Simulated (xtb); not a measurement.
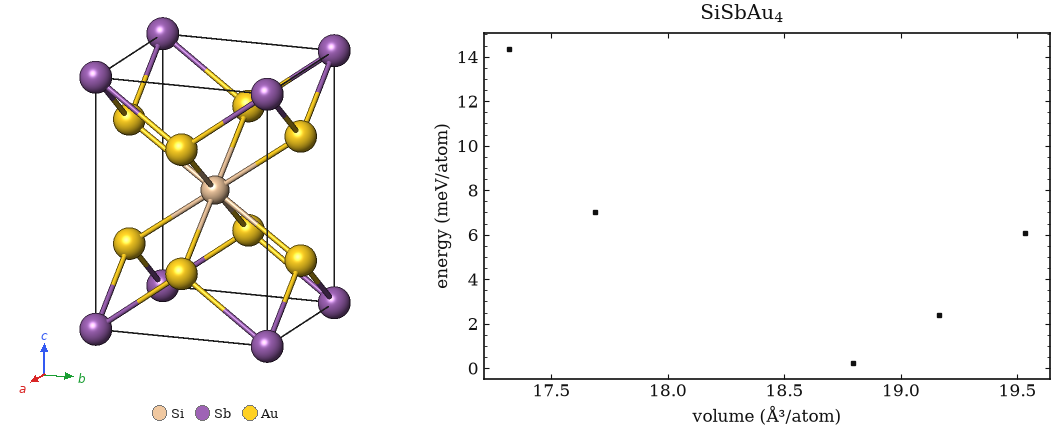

The plot gives the computed energy against volume for SiSbAu₄, space group P4/mmm (No. 123) (cell built by us, not taken from a database). The conventional cell is drawn beside the plot.

Cell as given: a = 4.274 Å, b = 4.274 Å, c = 6.051 Å, α = 90.00°, β = 90.00°, γ = 90.00°; 6 atoms.

Computed with xtb 6.7.1: interatomic potential or force field; energies at scaled volumes of the given cell, shape and fractions fixed, counted from the fit's minimum, third-order Birch-Murnaghan fit. All runs: no spin-orbit coupling.

method GFN-FF; potentials GFN FF.

The points at volume 18.06 Å³/atom and 18.43 Å³/atom are left out of the plot. What values does the calculation give there?

```json
{"volume (Å³/atom)": "18.06", "energy (meV/atom)": "2.39"}
{"volume (Å³/atom)": "18.43", "energy (meV/atom)": "0.22"}
```

Limits of the calculation: periodic GFN-FF energy per atom depends on the supercell; shape and atomic fractions are frozen while scaling, which makes layered, chain and framework solids too stiff.

The xtb run behind this took 0.38 s of wall time on one thread of Arm Neoverse N1. Launch command: `xtb POSCAR --gfnff --grad`. The host was shared with other jobs.
